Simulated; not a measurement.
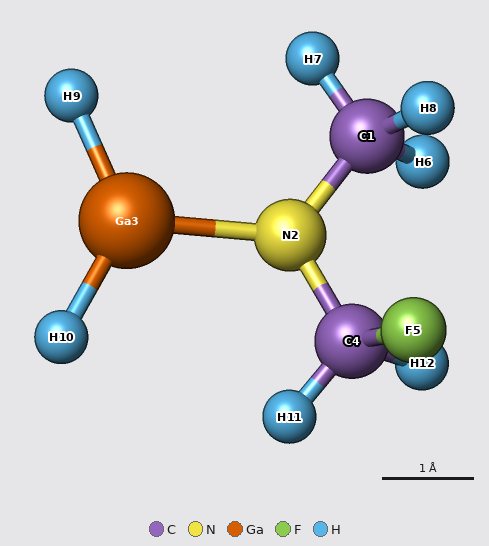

The structure as given in the input (ball-and-stick view, seen at a tilt; atoms are numbered from 1 in the order of the input). Sticks mark near contacts. Bond lengths as drawn: C–F 1.40 Å, C–H 1.09 to 1.10 Å, C–N 1.40 to 1.45 Å, Ga–H 1.56 Å and Ga–N 1.83 Å.

**Molecular dynamics, with input and output: C2H7FGaN (part 1 of 2)**

- system: C2H7FGaN, SMILES C[N]([GaH2])CF
- method: RKS revPBE/6-31G*

The geometry comes from this level: PBE0-D4/def2-TZVP. Figures and captions count atoms from 1; the log counts them from 0 in places.

What the program printed:
```
Functional definition: revPBE
  name "revPBE"
  cite "Zhang & Yang, Phys. Rev. Lett. 80, 890 (1998) doi:10.1103/PhysRevLett.80.890"
  cite "Perdew, Burke & Ernzerhof, Phys. Rev. Lett. 77, 3865 (1996) doi:10.1103/PhysRevLett.77.3865"
  parameter kappa = 1.245
  parameter beta = 0.06672455060314922
  exchange = pbe_x(kappa = kappa, mu = beta*pi^2/3)
  correlation = pbe_c(beta = beta)
1346 factors; their error is unknown
mean field evaluation 1: about -58750.3811 eV, gradient 6.6e1 eV
mean field evaluation 2: about -58698.3851 eV, gradient 1.5e2 eV
mean field evaluation 4: about -58759.0834 eV, gradient 1.2e1 eV
mean field evaluation 8: about -58759.3239 eV, gradient 2.9e-1 eV
mean field evaluation 16: about -58759.2555 eV, gradient 4.8e-4 eV
mean field -58759.25550479 eV, -2159.3628113472 hartree, gradient 2.4e-5 eV, S^2 0.000000; 0 other end points of the search recorded, 0 dependent functions left out
the calculation of the forces begins
reference -58759.25556196 eV, -2159.3628134481 hartree; 33, 33 occupied and 76, 76 virtual orbitals, 1346 factors
md step     0: t =     0.00 fs  T =   500.0 K  F+E_penalty+E_count = -58759.25550479 eV  E_kin = 0.646300 eV  conserved = -58758.60920480 eV  (30 SCF iters)
these checks for a lower state are left out or cut short: starts, cluster_reference, orbital_swaps, neighbouring_geometries, increment
1346 factors; their error is unknown
mean field -58759.16597198 eV, -2159.3595210770 hartree, gradient 7.9e-6 eV, S^2 0.000000; 0 other end points of the search recorded, 0 dependent functions left out
the calculation of the forces begins
reference -58759.16602923 eV, -2159.3595231810 hartree; 33, 33 occupied and 76, 76 virtual orbitals, 1346 factors
md step     1: t =     1.00 fs  T =   437.7 K  F+E_penalty+E_count = -58759.16597198 eV  E_kin = 0.565742 eV  conserved = -58758.60023134 eV  (32 SCF iters)
[... from here on the SCF iterations and repeated set-up lines of each step are left out, up to the last step ...]
md step     2: t =     2.00 fs  T =   299.9 K  F+E_penalty+E_count = -58758.97487788 eV  E_kin = 0.387700 eV  conserved = -58758.58719405 eV  (31 SCF iters)
md step     3: t =     3.00 fs  T =   218.2 K  F+E_penalty+E_count = -58758.86783440 eV  E_kin = 0.282055 eV  conserved = -58758.58583008 eV  (31 SCF iters)
md step     4: t =     4.00 fs  T =   219.0 K  F+E_penalty+E_count = -58758.87391481 eV  E_kin = 0.283114 eV  conserved = -58758.59091323 eV  (31 SCF iters)
md step     5: t =     5.00 fs  T =   252.3 K  F+E_penalty+E_count = -58758.91938198 eV  E_kin = 0.326142 eV  conserved = -58758.59345271 eV  (31 SCF iters)
md step     6: t =     6.00 fs  T =   277.6 K  F+E_penalty+E_count = -58758.95426354 eV  E_kin = 0.358890 eV  conserved = -58758.59573420 eV  (30 SCF iters)
md step     7: t =     7.00 fs  T =   266.4 K  F+E_penalty+E_count = -58758.94182803 eV  E_kin = 0.344310 eV  conserved = -58758.59806052 eV  (32 SCF iters)
md step     8: t =     8.00 fs  T =   210.0 K  F+E_penalty+E_count = -58758.86396371 eV  E_kin = 0.271486 eV  conserved = -58758.59320901 eV  (32 SCF iters)
md step     9: t =     9.00 fs  T =   178.9 K  F+E_penalty+E_count = -58758.81280848 eV  E_kin = 0.231262 eV  conserved = -58758.58246047 eV  (32 SCF iters)
md step    10: t =    10.00 fs  T =   265.2 K  F+E_penalty+E_count = -58758.93188482 eV  E_kin = 0.342791 eV  conserved = -58758.59025475 eV  (32 SCF iters)
md step    11: t =    11.00 fs  T =   390.8 K  F+E_penalty+E_count = -58759.11028325 eV  E_kin = 0.505176 eV  conserved = -58758.60667105 eV  (32 SCF iters)
md step    12: t =    12.00 fs  T =   400.0 K  F+E_penalty+E_count = -58759.11862874 eV  E_kin = 0.517083 eV  conserved = -58758.60361932 eV  (31 SCF iters)
md step    13: t =    13.00 fs  T =   308.2 K  F+E_penalty+E_count = -58758.98572530 eV  E_kin = 0.398360 eV  conserved = -58758.58991574 eV  (32 SCF iters)
md step    14: t =    14.00 fs  T =   243.0 K  F+E_penalty+E_count = -58758.89792946 eV  E_kin = 0.314043 eV  conserved = -58758.58683500 eV  (33 SCF iters)
md step    15: t =    15.00 fs  T =   246.9 K  F+E_penalty+E_count = -58758.90748149 eV  E_kin = 0.319160 eV  conserved = -58758.59165670 eV  (31 SCF iters)
md step    16: t =    16.00 fs  T =   276.5 K  F+E_penalty+E_count = -58758.94727039 eV  E_kin = 0.357432 eV  conserved = -58758.59362127 eV  (30 SCF iters)
md step    17: t =    17.00 fs  T =   298.5 K  F+E_penalty+E_count = -58758.97622080 eV  E_kin = 0.385897 eV  conserved = -58758.59463366 eV  (32 SCF iters)
md step    18: t =    18.00 fs  T =   295.2 K  F+E_penalty+E_count = -58758.97354530 eV  E_kin = 0.381558 eV  conserved = -58758.59687167 eV  (31 SCF iters)
md step    19: t =    19.00 fs  T =   251.8 K  F+E_penalty+E_count = -58758.91561998 eV  E_kin = 0.325518 eV  conserved = -58758.59554623 eV  (32 SCF iters)
md step    20: t =    20.00 fs  T =   203.6 K  F+E_penalty+E_count = -58758.84333085 eV  E_kin = 0.263217 eV  conserved = -58758.58605409 eV  (32 SCF iters)
md step    21: t =    21.00 fs  T =   242.0 K  F+E_penalty+E_count = -58758.89280454 eV  E_kin = 0.312795 eV  conserved = -58758.58647142 eV  (32 SCF iters)
md step    22: t =    22.00 fs  T =   350.8 K  F+E_penalty+E_count = -58759.04874995 eV  E_kin = 0.453383 eV  conserved = -58758.60256162 eV  (32 SCF iters)
md step    23: t =    23.00 fs  T =   386.5 K  F+E_penalty+E_count = -58759.09550220 eV  E_kin = 0.499626 eV  conserved = -58758.60401285 eV  (32 SCF iters)
md step    24: t =    24.00 fs  T =   323.9 K  F+E_penalty+E_count = -58759.00097924 eV  E_kin = 0.418625 eV  conserved = -58758.59142229 eV  (32 SCF iters)
md step    25: t =    25.00 fs  T =   271.6 K  F+E_penalty+E_count = -58758.92889809 eV  E_kin = 0.351107 eV  conserved = -58758.58766854 eV  (33 SCF iters)
md step    26: t =    26.00 fs  T =   275.7 K  F+E_penalty+E_count = -58758.93794781 eV  E_kin = 0.356424 eV  conserved = -58758.59217899 eV  (33 SCF iters)
md step    27: t =    27.00 fs  T =   298.1 K  F+E_penalty+E_count = -58758.96708230 eV  E_kin = 0.385328 eV  conserved = -58758.59326007 eV  (32 SCF iters)
md step    28: t =    28.00 fs  T =   316.2 K  F+E_penalty+E_count = -58758.98892747 eV  E_kin = 0.408713 eV  conserved = -58758.59266593 eV  (32 SCF iters)
md step    29: t =    29.00 fs  T =   328.5 K  F+E_penalty+E_count = -58759.00524230 eV  E_kin = 0.424679 eV  conserved = -58758.59403876 eV  (32 SCF iters)
these checks for a lower state are left out or cut short: starts, cluster_reference, orbital_swaps, neighbouring_geometries, increment
1346 factors; their error is unknown
mean field -58758.99853726 eV, -2159.3533679645 hartree, gradient 1.0e-5 eV, S^2 0.000000; 0 other end points of the search recorded, 0 dependent functions left out
the calculation of the forces begins
reference -58758.99859509 eV, -2159.3533700897 hartree; 33, 33 occupied and 76, 76 virtual orbitals, 1346 factors
1346 factors; their error is unknown
mean field evaluation 256: about -58758.9985 eV, gradient 3.1e-5 eV
mean field -58758.99853726 eV, -2159.3533679645 hartree, gradient 3.1e-5 eV, S^2 0.000000; 1 other end points of the search recorded, 0 dependent functions left out
the calculation of the forces begins
reference -58758.99859509 eV, -2159.3533700897 hartree; 33, 33 occupied and 76, 76 virtual orbitals, 1346 factors
md step    30: t =    30.00 fs  T =   322.6 K  F+E_penalty+E_count = -58758.99853726 eV  E_kin = 0.416933 eV  conserved = -58758.59614720 eV  (31 SCF iters)
```

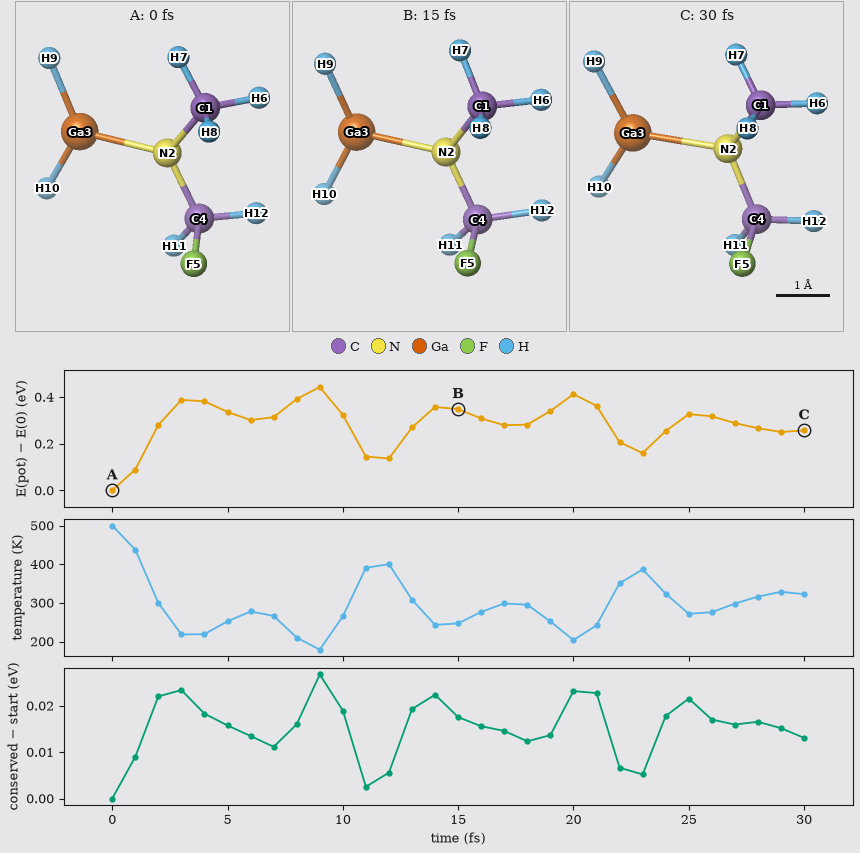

Frames of the molecular dynamics (ball-and-stick, seen at a tilt) above the curves, on which the letters mark them. The trajectory kept here has 31 frames over 30 fs. The temperature starts at 500 K, ranges from 179 to 500 K and averages 293 K over the second half. The potential energy ends 0.257 eV above its first value. The conserved quantity stays within 0.027 eV. After an unweighted best fit of the last frame on the first, the root-mean-square displacement is 0.17 Å.

```
Total energy: -58758.99859509 eV, -2159.3533700897 hartree
Atom 0 at    -1.281187     0.158747     0.716821 Å, force    -0.611961     0.778547    -2.868698 eV/Å
Atom 1 at     0.069782    -0.086158     0.219355 Å, force     0.992483    -0.502689    -0.844900 eV/Å
Atom 2 at     1.348766     1.322879     0.090777 Å, force    -0.162935     0.072678     0.186765 eV/Å
Atom 3 at     0.225160    -1.222314    -0.668211 Å, force     0.825389     0.276736    -0.019264 eV/Å
Atom 4 at    -0.420639    -1.026113    -1.924981 Å, force     0.094046    -0.060199     0.261983 eV/Å
Atom 5 at    -1.668136    -0.741374     1.170458 Å, force    -0.535640    -0.558240     0.420257 eV/Å
Atom 6 at    -1.181849     0.961521     1.413149 Å, force    -0.396759     0.799575     0.974501 eV/Å
Atom 7 at    -1.994534     0.522568    -0.177587 Å, force     1.025067    -0.807448     1.757241 eV/Å
Atom 8 at     0.970749     2.744949     0.786725 Å, force     0.050259    -0.540540    -0.191953 eV/Å
Atom 9 at     2.766817     0.995716    -0.571119 Å, force    -0.295766    -0.046728     0.070832 eV/Å
Atom 10 at     1.305244    -1.437886    -0.860304 Å, force    -0.217289     0.596255    -0.079174 eV/Å
Atom 11 at    -0.130806    -2.179610    -0.262773 Å, force    -0.766894    -0.007946     0.332410 eV/Å
Dipole moment:     0.004806    -0.043919     0.264594 e Å
```

Trajectory as extended XYZ (Å, eV, eV/Å), 31 frames, from step=0 to step=30:
```
12
Properties=species:S:1:pos:R:3:forces:R:3 step=0 time_fs=0.0 energy=-58759.25551 temperature=500.0
C    -1.2402    0.1496    0.6723   -0.2684   0.1290   0.1499
N     0.0703    0.0094    0.0694    0.0761   0.1747   0.3516
Ga    1.3543    1.3184    0.1206    0.3133   0.3343  -0.0166
C     0.2407   -1.1590   -0.6889    0.1736  -0.4479  -0.3430
F    -0.4761   -1.1105   -1.8946   -0.4220   0.0363  -0.6625
H    -1.4645   -0.7045    1.3242   -0.0907  -0.3009   0.2320
H    -1.2810    1.0552    1.2795   -0.0210   0.3155   0.2150
H    -2.0308    0.2126   -0.0825   -0.2751   0.0040  -0.2820
H     0.9991    2.5883    0.9530   -0.0537   0.1859   0.1282
H     2.6790    0.9847   -0.6306    0.1903  -0.0576  -0.1118
H     1.2904   -1.2993   -0.9577    0.4353  -0.0469   0.0364
H    -0.1411   -2.0450   -0.1647   -0.0578  -0.3263   0.3028
12
Properties=species:S:1:pos:R:3:forces:R:3 step=1 time_fs=1.0 energy=-58759.16597 temperature=437.7
C    -1.2421    0.1486    0.6662    0.7228   0.2446   2.0935
N     0.0684    0.0135    0.0772    0.3450  -0.3469  -0.1147
Ga    1.3538    1.3176    0.1202    0.2898   0.2852  -0.0818
C     0.2437   -1.1562   -0.6939   -0.4537  -1.6959   0.6566
F    -0.4742   -1.1070   -1.8936   -0.3559   0.0586  -0.6219
H    -1.4593   -0.7269    1.3291   -0.0467   0.2643  -0.1370
H    -1.2539    1.0731    1.2886   -0.1471  -0.3407  -0.1082
H    -2.0051    0.2283   -0.0557   -1.3748   0.0703  -1.3364
H     0.9746    2.5831    0.9276   -0.0588   0.3212   0.2237
H     2.6645    0.9823   -0.6420    0.2665  -0.0695  -0.1306
H     1.2904   -1.3402   -0.9469    0.4497   0.1773  -0.0241
H    -0.1500   -2.0981   -0.1440    0.3632   1.0315  -0.4192
12
Properties=species:S:1:pos:R:3:forces:R:3 step=2 time_fs=2.0 energy=-58758.97488 temperature=299.9
C    -1.2435    0.1477    0.6618    1.3859   0.3052   3.4202
N     0.0668    0.0173    0.0850    0.5764  -0.8314  -0.5457
Ga    1.3534    1.3169    0.1197    0.2902   0.2728  -0.1359
C     0.2463   -1.1547   -0.6984   -0.6549  -2.3704   1.2599
F    -0.4725   -1.1034   -1.8930   -0.2795   0.0678  -0.5673
H    -1.4547   -0.7468    1.3327   -0.0420   0.6991  -0.4222
H    -1.2282    1.0878    1.2967   -0.2957  -0.8205  -0.3402
H    -1.9926    0.2446   -0.0417   -2.0577   0.1353  -1.9674
H     0.9495    2.5810    0.9044   -0.0528   0.4090   0.2849
H     2.6527    0.9792   -0.6546    0.3066  -0.0713  -0.1291
H     1.2948   -1.3793   -0.9362    0.2846   0.4059  -0.0472
H    -0.1553   -2.1414   -0.1273    0.5390   1.7985  -0.8100
12
Properties=species:S:1:pos:R:3:forces:R:3 step=3 time_fs=3.0 energy=-58758.86783 temperature=218.2
C    -1.2437    0.1471    0.6602    1.1355   0.4125   3.5025
N     0.0655    0.0206    0.0924    0.7709  -1.2434  -0.9167
Ga    1.3530    1.3162    0.1192    0.3054   0.3060  -0.1770
C     0.2483   -1.1551   -0.7018   -0.5909  -2.6595   1.5956
F    -0.4709   -1.0998   -1.8926   -0.2018   0.0682  -0.5183
H    -1.4504   -0.7600    1.3323   -0.0799   0.9283  -0.5658
H    -1.2053    1.0946    1.3015   -0.4410  -1.0465  -0.4294
H    -1.9997    0.2623   -0.0465   -1.7599   0.0911  -1.6627
H     0.9239    2.5829    0.8839   -0.0282   0.4325   0.3039
H     2.6437    0.9755   -0.6686    0.3070  -0.0607  -0.1035
H     1.3019   -1.4146   -0.9260    0.0280   0.6329  -0.0560
H    -0.1556   -2.1674   -0.1184    0.5549   2.1385  -0.9726
12
Properties=species:S:1:pos:R:3:forces:R:3 step=4 time_fs=4.0 energy=-58758.87391 temperature=219.0
C    -1.2430    0.1468    0.6614    0.2080   0.5862   2.5696
N     0.0648    0.0230    0.0992    0.9232  -1.5629  -1.2119
Ga    1.3527    1.3155    0.1187    0.3238   0.3847  -0.2057
C     0.2499   -1.1577   -0.7040   -0.4290  -2.6799   1.7620
F    -0.4694   -1.0962   -1.8925   -0.1284   0.0627  -0.4846
H    -1.4468   -0.7644    1.3264   -0.1544   0.9335  -0.5538
H    -1.1866    1.0914    1.3022   -0.5620  -1.0098  -0.3680
H    -2.0237    0.2808   -0.0672   -0.7353  -0.0756  -0.6795
H     0.8981    2.5888    0.8663    0.0191   0.3883   0.2816
H     2.6377    0.9711   -0.6835    0.2710  -0.0384  -0.0548
H     1.3092   -1.4439   -0.9164   -0.2055   0.8331  -0.0740
H    -0.1505   -2.1730   -0.1188    0.4694   2.1781  -0.9809
12
Properties=species:S:1:pos:R:3:forces:R:3 step=5 time_fs=5.0 energy=-58758.91938 temperature=252.3
C    -1.2422    0.1469    0.6646   -0.7077   0.7304   1.2766
N     0.0647    0.0244    0.1051    1.0210  -1.7828  -1.4204
Ga    1.3524    1.3149    0.1182    0.3351   0.4982  -0.2251
C     0.2512   -1.1624   -0.7048   -0.2575  -2.4152   1.7741
F    -0.4680   -1.0926   -1.8926   -0.0628   0.0515  -0.4674
H    -1.4448   -0.7598    1.3153   -0.2607   0.7163  -0.3917
H    -1.1733    1.0786    1.2994   -0.6432  -0.7196  -0.1610
H    -2.0548    0.2987   -0.0945    0.3236  -0.2657   0.3291
H     0.8724    2.5985    0.8514    0.0870   0.2871   0.2273
H     2.6342    0.9664   -0.6989    0.2080  -0.0071   0.0117
H     1.3146   -1.4651   -0.9074   -0.3337   0.9763  -0.1115
H    -0.1409   -2.1577   -0.1286    0.2908   1.9306  -0.8416
12
Properties=species:S:1:pos:R:3:forces:R:3 step=6 time_fs=6.0 energy=-58758.95426 temperature=277.6
C    -1.2419    0.1477    0.6689   -1.2564   0.7718  -0.0015
N     0.0654    0.0245    0.1101    1.0568  -1.9055  -1.5355
Ga    1.3521    1.3144    0.1176    0.3328   0.6281  -0.2389
C     0.2523   -1.1690   -0.7041   -0.0688  -1.7311   1.5643
F    -0.4667   -1.0889   -1.8930   -0.0075   0.0328  -0.4614
H    -1.4452   -0.7483    1.3004   -0.3908   0.3002  -0.1020
H    -1.1662    1.0588    1.2950   -0.6723  -0.2084   0.1741
H    -2.0827    0.3139   -0.1186    1.0504  -0.4004   1.0188
H     0.8476    2.6109    0.8386    0.1686   0.1499   0.1549
H     2.6328    0.9616   -0.7142    0.1310   0.0288   0.0874
H     1.3168   -1.4771   -0.8995   -0.3254   1.0397  -0.1656
H    -0.1285   -2.1240   -0.1465   -0.0185   1.2941  -0.4945
12
Properties=species:S:1:pos:R:3:forces:R:3 step=7 time_fs=7.0 energy=-58758.94183 temperature=266.4
C    -1.2426    0.1491    0.6731   -1.4401   0.7156  -1.1175
N     0.0667    0.0233    0.1140    1.0290  -1.9398  -1.5556
Ga    1.3519    1.3139    0.1170    0.3151   0.7545  -0.2494
C     0.2533   -1.1771   -0.7022    0.2148  -0.4426   1.0158
F    -0.4653   -1.0852   -1.8936    0.0373   0.0038  -0.4560
H    -1.4494   -0.7340    1.2845   -0.5222  -0.2312   0.2533
H    -1.1655    1.0370    1.2924   -0.6455   0.4147   0.5726
H    -2.1006    0.3254   -0.1329    1.4209  -0.4615   1.3616
H     0.8243    2.6248    0.8274    0.2542   0.0004   0.0786
H     2.6326    0.9571   -0.7287    0.0530   0.0645   0.1628
H     1.3159   -1.4790   -0.8932   -0.1943   1.0111  -0.2238
H    -0.1163   -2.0778   -0.1691   -0.5222   0.1105   0.1579
12
Properties=species:S:1:pos:R:3:forces:R:3 step=8 time_fs=8.0 energy=-58758.86396 temperature=210.0
C    -1.2445    0.1510    0.6765   -1.3608   0.6170  -1.8631
N     0.0688    0.0208    0.1168    0.9389  -1.8970  -1.4860
Ga    1.3517    1.3136    0.1164    0.2842   0.8616  -0.2576
C     0.2544   -1.1855   -0.6995    0.6255   1.3983   0.1285
F    -0.4639   -1.0815   -1.8944    0.0748  -0.0351  -0.4387
H    -1.4586   -0.7219    1.2710   -0.6100  -0.7000   0.5546
H    -1.1709    1.0192    1.2951   -0.5767   0.9235   0.8904
H    -2.1049    0.3324   -0.1342    1.4996  -0.4550   1.4104
H     0.8035    2.6386    0.8169    0.3339  -0.1408   0.0096
H     2.6329    0.9532   -0.7416   -0.0149   0.0960   0.2293
H     1.3131   -1.4713   -0.8890    0.0115   0.8905  -0.2696
H    -0.1091   -2.0306   -0.1901   -1.2061  -1.5592   1.0922
12
Properties=species:S:1:pos:R:3:forces:R:3 step=9 time_fs=9.0 energy=-58758.81281 temperature=178.9
C    -1.2475    0.1535    0.6784   -1.0802   0.5218  -1.9345
N     0.0715    0.0169    0.1186    0.7889  -1.7846  -1.3376
Ga    1.3516    1.3133    0.1157    0.2440   0.9404  -0.2638
C     0.2561   -1.1927   -0.6966    0.8922   2.9719  -0.6430
F    -0.4625   -1.0778   -1.8955    0.1098  -0.0767  -0.4046
H    -1.4737   -0.7164    1.2629   -0.5973  -0.8902   0.6651
H    -1.1820    1.0103    1.3064   -0.4888   1.0620   0.9503
H    -2.0949    0.3351   -0.1220    1.3074  -0.3822   1.1793
H     0.7859    2.6512    0.8065    0.4004  -0.2587  -0.0441
H     2.6331    0.9503   -0.7523   -0.0650   0.1203   0.2808
H     1.3105   -1.4551   -0.8874    0.2266   0.6939  -0.2894
H    -0.1134   -1.9983   -0.2008   -1.7379  -2.9181   1.8415
12
Properties=species:S:1:pos:R:3:forces:R:3 step=10 time_fs=10.0 energy=-58758.93188 temperature=265.2
C    -1.2513    0.1564    0.6787   -0.5784   0.4048  -1.1571
N     0.0747    0.0119    0.1195    0.5821  -1.6106  -1.1239
Ga    1.3515    1.3133    0.1150    0.1987   0.9877  -0.2687
C     0.2585   -1.1976   -0.6943    0.5035   3.0792  -0.5761
F    -0.4610   -1.0742   -1.8967    0.1461  -0.1122  -0.3556
H    -1.4944   -0.7195    1.2611   -0.4554  -0.7074   0.5307
H    -1.1976    1.0115    1.3269   -0.3913   0.7576   0.6841
H    -2.0723    0.3341   -0.0986    0.7972  -0.2322   0.6249
H     0.7721    2.6612    0.7956    0.4484  -0.3436  -0.0781
H     2.6327    0.9484   -0.7604   -0.0927   0.1354   0.3135
H     1.3100   -1.4322   -0.8886    0.3872   0.4523  -0.2775
H    -0.1344   -1.9939   -0.1938   -1.5456  -2.8109   1.6839
```

The run behind this (12 atoms in its input) took 29 s of wall time on 4 threads of Intel Xeon Platinum 8488C. Launch command: `dft run in.yaml --threads 4 --pin off --events-out ev --progress --plain --max-ram 10444MiB`. The host was shared, and the program was a development build.
